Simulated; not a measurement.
Single-point calculation of Ni

Ni (Fm-3m, 1 atom in the cell), computed with DFT PBE, spin-orbit coupling, plane waves, PAW.

The structure derives from an entry of the Crystallography Open Database. Figures and captions count atoms from 1; the log counts them from 0 in places.

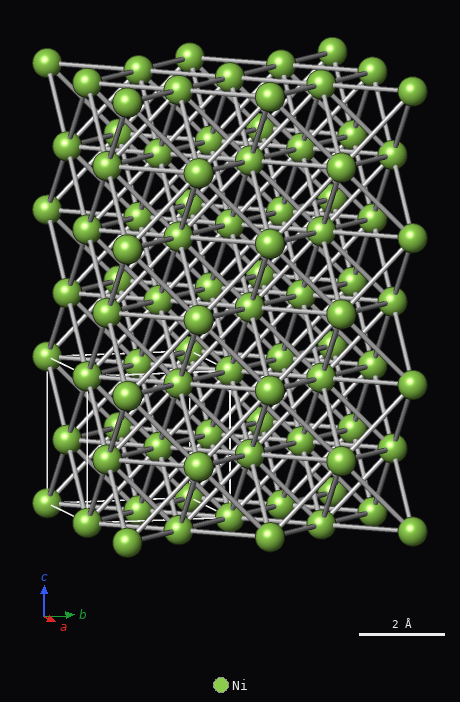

Fig. 1: The structure as given in the input (ball-and-stick view of the cell 4 times as large as that of the calculation, set on its symmetry axes, repeated 2 × 2 × 3, seen slightly off an axis). Near neighbours in the crystal (not all of them lie inside the picture): Ni has 12 Ni at 2.49 Å.

### Input
```yaml
crystal:
  lattice:
    - [0.0, 1.759309619, 1.759309619]
    - [1.759309619, 0.0, 1.759309619]
    - [1.759309619, 1.759309619, 0.0]
  atoms:
    - { symbol: Ni, position: [0.0, 0.0, 0.0], spin: 0.8, spin_axis: [0.70710678, 0.70710678, 0.0] }
basis:
  ecutwfc: 420
  ecutrho_ratio: 4
kpoints:
  mp_grid: { grid: [22, 22, 22] }
hamiltonian:
  xc: pbe
scf:
  occupations: { method: gaussian, width: 0.05 }
  convergence: { dr2_threshold: 1.0e-10 }
output:
  forces: true
  stress: true
  eigenvalues: true
  populations: true
  hubbard: { sites: [{ species: Ni, l: d }] }
magnetization:
  noncollinear: true
  spin_orbit: true
```

Machine: 2 threads of Intel Xeon @ 2.50GHz (Skylake/Cascade Lake), 189 GiB of memory available, shared host.

Launch command:
```bash
dft run input.yaml --threads 2 --pin off --max-ram 5120MiB --backend cpu --events-out ev --progress --plain --runs-dir out
```

### What the program printed
```
Engine: dft, x86_64-unknown-linux-gnu
Pseudopotentials: kind: paw_fr
Pseudopotential: Ni, paw_fr, valence charge 18, recommended cutoff 420 eV (normal), Ni.paw#standard-fr
Functional definition: PBE
  parameter kappa = 0.804
  parameter beta = 0.06672455060314922
  exchange = pbe_x(kappa = kappa, mu = beta*pi^2/3)
  correlation = pbe_c(beta = beta)
Crystal: 1 atoms, lattice volume = 10.891 Å³
Basis set: ecut = 420 eV, 181 PW (Γ), exchange–correlation on 36×36×36 points (8 copies of the dense FFT grid, shifted against one another)
Bands: 26, of which v1, the nominal top of the filled ones, is band 18 counted from 1 (17 counted from 0)
Symmetry: 4 space group operations + 4 with time reversal
Magnetic group: BNS 71.536 (UNI 634), of the structure as read, at distance tolerance 2.2e-5 Å
k-points: 1530 of 10648 (time reversal used)
Projection manifold: j_resolved (fully-relativistic pseudo-atomic orbitals)
Non-local potential: Ni, projectors of the file, l = 0: 3, l = 1: 4, l = 2: 6, l = 3: 2
PAW form: soft (Blöchl's): semilocal exchange-correlation on the pseudo side does not see the compensation charge
PAW one-centre angular grid: Ni, 590 points (default); XC on 64 Gauss nodes
Initial density: superposition of atomic densities (chi_scale 0.1, normalization cell)
Starting moments: Σ|m| = 0.8 μB on 1 of 1 site
Initial wavefunctions: pseudopotential atomic-orbital guess
Functional: x = pbe(κ = 0.804, μ = 0.2195149727645171), c = pbe(β = 0.06672455060314922)
iter 1 solved again at ethr=2.62e-4 eV; its pass at ethr=3.10e-3 eV (dr2=4.71e-2 eV) is discarded
SCF iter   1: F=—  HF=-5840.012772 eV  |F-HF|=—  |Δ(HF+E_count)|=         —  Δρ=3.36e-2  dr2=4.56e-2  dr2_m=8.11e-3  ethr=2.62e-4  |M|=6.49e-1 ∫|m|=6.81e-1 μB  |m|>n=0.0e0 m-floor=0.0e0 τ_xc=3.2e-16 mc-row=0.0e0  β_m=0.30  ⟨swp⟩=1.9  Hψ=257274  notcnv=0
preconditioner: auto → none  [metal: Δε(μ)=0.001 eV  Ē_g=14.250 eV  σ=0.050 eV  W_gap=0.01  n_scr=0 (ndim 8)  ℏωp=35.6 eV  f_vac=0.000  D(μ)=1.67/eV (n_scr^D=26)]
SCF iter   2: F=—  HF=-5840.019609 eV  |F-HF|=—  |Δ(HF+E_count)|=   6.84e-3  Δρ=1.36e-2  dr2=2.65e-3  dr2_m=4.78e-3  ethr=2.53e-4  |M|=6.54e-1 ∫|m|=6.97e-1 μB  |m|>n=0.0e0 m-floor=0.0e0 τ_xc=5.3e-5 mc-row=0.0e0  β_m=0.30  ⟨swp⟩=2.3  Hψ=63377  notcnv=0
SCF iter   3: F=—  HF=-5840.024059 eV  |F-HF|=—  |Δ(HF+E_count)|=   4.45e-3  Δρ=1.40e-2  dr2=6.10e-3  dr2_m=2.91e-3  ethr=1.47e-5  |M|=6.48e-1 ∫|m|=7.01e-1 μB  |m|>n=0.0e0 m-floor=0.0e0 τ_xc=8.6e-5 mc-row=0.0e0  β_m=0.30  ⟨swp⟩=2.1  Hψ=71899  notcnv=0  defer=822
SCF iter   4: F=—  HF=-5840.028233 eV  |F-HF|=—  |Δ(HF+E_count)|=   4.17e-3  Δρ=6.10e-3  dr2=9.16e-5  dr2_m=1.86e-3  ethr=1.47e-5  |M|=6.47e-1 ∫|m|=7.07e-1 μB  |m|>n=0.0e0 m-floor=0.0e0 τ_xc=1.1e-4 mc-row=0.0e0  β_m=1.00  ⟨swp⟩=2.1  Hψ=73710  notcnv=0  defer=1239
SCF iter   5: F=—  HF=-5840.030858 eV  |F-HF|=—  |Δ(HF+E_count)|=   2.62e-3  Δρ=2.99e-3  dr2=1.31e-4  dr2_m=4.49e-4  ethr=5.09e-7  |M|=6.44e-1 ∫|m|=7.24e-1 μB  |m|>n=0.0e0 m-floor=0.0e0 τ_xc=1.0e-4 mc-row=0.0e0  β_m=1.00  ⟨swp⟩=2.0  Hψ=76674  notcnv=0  defer=1315
SCF iter   6: F=—  HF=-5840.031317 eV  |F-HF|=—  |Δ(HF+E_count)|=   4.59e-4  Δρ=1.56e-3  dr2=9.48e-5  dr2_m=6.03e-5  ethr=5.09e-7  |M|=6.44e-1 ∫|m|=7.30e-1 μB  |m|>n=0.0e0 m-floor=0.0e0 τ_xc=1.3e-4 mc-row=0.0e0  β_m=1.00  ⟨swp⟩=2.1  Hψ=54125  notcnv=0  defer=1317
SCF iter   7: F=—  HF=-5840.031844 eV  |F-HF|=—  |Δ(HF+E_count)|=   5.27e-4  Δρ=1.85e-3  dr2=4.39e-5  dr2_m=1.79e-5  ethr=5.09e-7  |M|=6.45e-1 ∫|m|=7.33e-1 μB  |m|>n=0.0e0 m-floor=0.0e0 τ_xc=1.5e-4 mc-row=0.0e0  β_m=0.30  ⟨swp⟩=2.0  Hψ=45164  notcnv=0  defer=1319
Mixer restart at iter 7: flushing history
spin-set hold released at iteration 7 (site moments contracting): the magnetisation degrees of freedom join the quasi-Newton model from the next iteration; the mixer history was flushed
SCF iter   8: F=—  HF=-5840.032291 eV  |F-HF|=—  |Δ(HF+E_count)|=   4.47e-4  Δρ=1.44e-3  dr2=2.62e-5  dr2_m=2.21e-5  ethr=2.44e-7  |M|=6.45e-1 ∫|m|=7.34e-1 μB  |m|>n=0.0e0 m-floor=0.0e0 τ_xc=1.6e-4 mc-row=0.0e0  β_m=0.65  ⟨swp⟩=2.5  Hψ=59459  notcnv=0  defer=1319
SCF iter   9: F=—  HF=-5840.032878 eV  |F-HF|=—  |Δ(HF+E_count)|=   5.87e-4  Δρ=2.30e-3  dr2=3.09e-4  dr2_m=1.95e-5  ethr=1.45e-7  |M|=6.48e-1 ∫|m|=7.39e-1 μB  |m|>n=0.0e0 m-floor=0.0e0 τ_xc=2.0e-4 mc-row=0.0e0  β_m=0.49  ⟨swp⟩=2.0  Hψ=66114  notcnv=0  defer=1319
SCF iter  10: F=—  HF=-5840.032813 eV  |F-HF|=—  |Δ(HF+E_count)|=   6.45e-5  Δρ=4.73e-4  dr2=2.33e-6  dr2_m=1.12e-5  ethr=1.45e-7  |M|=6.47e-1 ∫|m|=7.38e-1 μB  |m|>n=0.0e0 m-floor=0.0e0 τ_xc=2.0e-4 mc-row=0.0e0  β_m=0.73  ⟨swp⟩=2.0  Hψ=66742  notcnv=0  defer=1319
SCF iter  11: F=—  HF=-5840.032820 eV  |F-HF|=—  |Δ(HF+E_count)|=   6.87e-6  Δρ=7.41e-5  dr2=3.25e-8  dr2_m=2.75e-7  ethr=1.29e-8  |M|=6.47e-1 ∫|m|=7.39e-1 μB  |m|>n=0.0e0 m-floor=0.0e0 τ_xc=2.2e-4 mc-row=0.0e0  β_m=0.87  ⟨swp⟩=2.0  Hψ=64329  notcnv=0  defer=1319
SCF iter  12: F=—  HF=-5840.032821 eV  |F-HF|=—  |Δ(HF+E_count)|=   3.35e-7  Δρ=7.79e-6  dr2=1.35e-9  dr2_m=3.03e-9  ethr=1.80e-10  |M|=6.47e-1 ∫|m|=7.39e-1 μB  |m|>n=0.0e0 m-floor=0.0e0 τ_xc=2.2e-4 mc-row=0.0e0  β_m=0.93  ⟨swp⟩=2.0  Hψ=64415  notcnv=0  defer=1325
SCF iter  13: F=—  HF=-5840.032821 eV  |F-HF|=—  |Δ(HF+E_count)|=   1.93e-9  Δρ=5.92e-6  dr2=6.96e-10  dr2_m=3.99e-10  ethr=7.51e-12  |M|=6.47e-1 ∫|m|=7.39e-1 μB  |m|>n=0.0e0 m-floor=0.0e0 τ_xc=2.2e-4 mc-row=0.0e0  β_m=0.81  ⟨swp⟩=2.0  Hψ=61116  notcnv=0  defer=1325
SCF iter  14: F=-5840.032821 eV  HF=-5840.032821 eV  |F-HF|=1.00e-11  |Δ(HF+E_count)|=  2.59e-10  Δρ=4.99e-7  dr2=5.09e-12  dr2_m=1.27e-11  ethr=1.00e-12  |M|=6.47e-1 ∫|m|=7.39e-1 μB  |m|>n=0.0e0 m-floor=0.0e0 τ_xc=2.2e-4 mc-row=0.0e0  ⟨swp⟩=5.8  Hψ=175245  notcnv=0
SCF 1 converged in 14 iterations: F = -5840.032821 eV  dr2 = 5.09e-12
  greatest PAW one-centre occupation: 1.000 electrons in one spin orbital (limit 2), on the Ni atom at site 0 (counted from 0), in its partial waves of l = 1
```

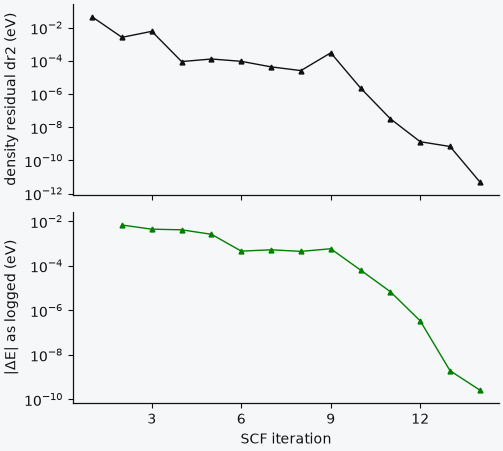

Fig. 2: Convergence of the self-consistent field: density residual dr2 and size of the energy change against the SCF iteration. The residual falls unevenly and jumps up by a factor of two or more 2 times on the way down.

```
SCF converged after 14 iterations
Magnetization: |M| = 0.6473 μB,  M = (+0.4577, +0.4577, -0.0000) μB
Absolute magnetization: 0.7400 μB (∫|m|, with the PAW one-centre terms)
  site 0: m = (+0.4854, +0.4854, -0.0000) μB, |m| = 0.6865 μB  (R = 1.03 Å)
Free energy (F): -5840.032821 eV
Harris-Foulkes:  -5840.032821 eV  (|F-HF|=1.00e-11)
Internal energy: -5840.030950 eV  (E = F + TS)
E sigma→0 (E₀):  -5840.031885 eV
Entropy (-TS):   -0.001871 eV (-1.871 meV/atom)
Fermi energy:    18.181637 eV
--- Per-component energies (eV) ---
  E_band       = -284.851714
  E_kinetic    = 282.059462
  E_local      = -3438.343344  (includes V_loc(G=0)·N_el)
  E_nonlocal   = 635.228582
  E_hartree    = 1435.176965
  E_xc         = -84.801235
  E_vxc        = -109.350758  (∫ρ·V_xc dr)
  E_paw        = -1629.721303  (= ΣΔE_a)
  E_vpaw       = -524.800024  (= ΣTr[D̂ρ^β])
  E_aug_tail   = 0.000586  (compensation charges beyond the density's cutoff)
  E_ewald      = -3039.630663
  E_smearing   = -0.001871  (= −TS)
  E_closure    = 0.000000  (closes the sum)
  Σ components = -5840.032821   (vs F -5840.032821, Δ=0.00e0)
--- Forces (eV/Å), atoms counted from 1 ---
  atom   1  Ni    -0.00000000     0.00000000     0.00000000
  max |Σ_I F_I| component: 1.30e-18 eV/Å
--- Stress (GPa, compression-positive) ---
        0.056116      -0.004563       0.000000
       -0.004563       0.056116       0.000000
        0.000000      -0.000000       0.064903
  P = ⅓ Tr σ = 0.0590 GPa (0.590 kbar)
--- Band table (eV; the first three rows and the last of 1530) ---
  k-point 0: bands = ["-85.5223", "-84.6591", "-47.0558", "-46.7886", "-45.0654", "-44.7050", "-44.4412", "-44.2230", "9.0020", "9.0422", "15.6350", "15.6779", "15.7234", "16.4040", "16.4626", "16.5182", "16.9036", "16.9098", "17.4985", "17.5006", "41.4764", "41.6432", "45.4462", "45.4492", "45.6584", "45.6649"]
  k-point 1: bands = ["-85.5216", "-84.6584", "-47.0574", "-46.7908", "-45.0667", "-44.7074", "-44.4442", "-44.2244", "9.0831", "9.1232", "15.6397", "15.6732", "15.7390", "16.4083", "16.4552", "16.5346", "16.8951", "16.9032", "17.4887", "17.4934", "41.2689", "41.4066", "44.3511", "44.3544", "45.3084", "45.3161"]
  k-point 2: bands = ["-85.5196", "-84.6564", "-47.0618", "-46.7970", "-45.0706", "-44.7141", "-44.4531", "-44.2283", "9.3243", "9.3639", "15.5953", "15.7073", "15.7917", "16.3623", "16.4803", "16.5887", "16.8704", "16.8908", "17.4621", "17.4797", "40.2516", "40.2762", "43.0216", "43.0907", "44.8269", "44.8617"]
  k-point 1529: bands = ["-85.4779", "-84.6134", "-47.1796", "-46.8938", "-45.2148", "-44.8301", "-44.5402", "-44.3725", "13.4550", "13.8075", "13.9088", "14.5476", "17.5717", "17.6595", "17.6898", "18.2308", "18.5778", "18.5833", "20.4557", "20.5043", "27.2935", "27.5518", "32.7899", "32.7901", "32.9825", "32.9827"]
--- Löwdin populations: 1 site ---
  site symbol       q [e]
     0     Ni     17.7785
  spilling = 0.012307 (of n_electrons = 18.000000)
--- Occupation matrices: 1 shell (Löwdin-built; ε = 2.00e-2, provisional) ---
  Ni0 d_3D: site group Oh (m-3m)
  Ni0 d_3D spinor Tr n = 8.8269  λ = 0.762 0.768 0.773 0.881 0.882 0.945 0.947 0.948 0.960 0.960  [3× xy 0.33 (T2g 0.99) G3/2g(0.65) | 2× x2-y2 0.49 (Eg 0.99) G3/2g(0.99) | 5× x2-y2 0.20 (T2g 0.60) G3/2g(0.81)]
  Tr n, λ and their labels are of the run-group-symmetrised matrices; stabiliser: 8 of 96 elements of G0×{1,Θ} (closed), max defect 3.3e-15 at τ = 4.2e-3
```

### File populations.tsv
```
# site	symbol	l	j	q
# orbitals = lowdin
# n_electrons = 18.000000
# spilling = 0.012307
0	Ni	0_3S	0.5	1.996075
0	Ni	0_4S	0.5	0.957357
0	Ni	1_3P	0.5	1.999430
0	Ni	1_3P	1.5	3.998720
0	Ni	2_3D	1.5	3.576592
0	Ni	2_3D	2.5	5.250305
```

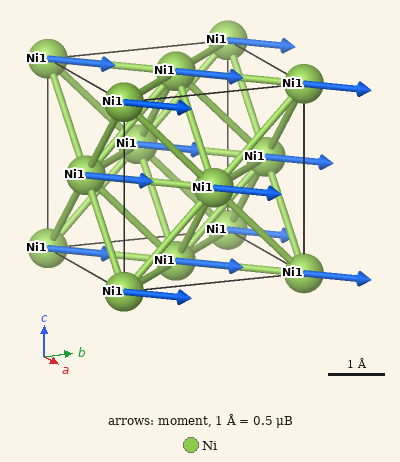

Fig. 3: Magnetic moments of the sites as blue arrows (ball-and-stick view of the cell 4 times as large as that of the calculation, set on its symmetry axes, seen slightly off an axis; atoms are numbered from 1 in the order of the input); small moments hardly show. Site moments: Ni1 (0.66 μB). They are counted near the atoms and needn't add up to the moment of the cell.

### Summary

| quantity | value |
| --- | --- |
| outcome | converged |
| space group (tolerance 0.01 Å) | Fm-3m (225) |
| electrons treated | 18 |
| free energy | −5840.0328 eV |
| Fermi energy | 18.182 eV |
| gap on the k-point mesh | none (metallic) |
| net moment of the cell | 0.65 μB |
| integrated absolute moment | 0.74 μB |
| pressure | 0.06 GPa |
| largest force (length of the vector) | under 0.001 eV/Å |
| wall time | 3.6 min (CPU time 6.5 min) |
| peak memory | 1.1 GiB |
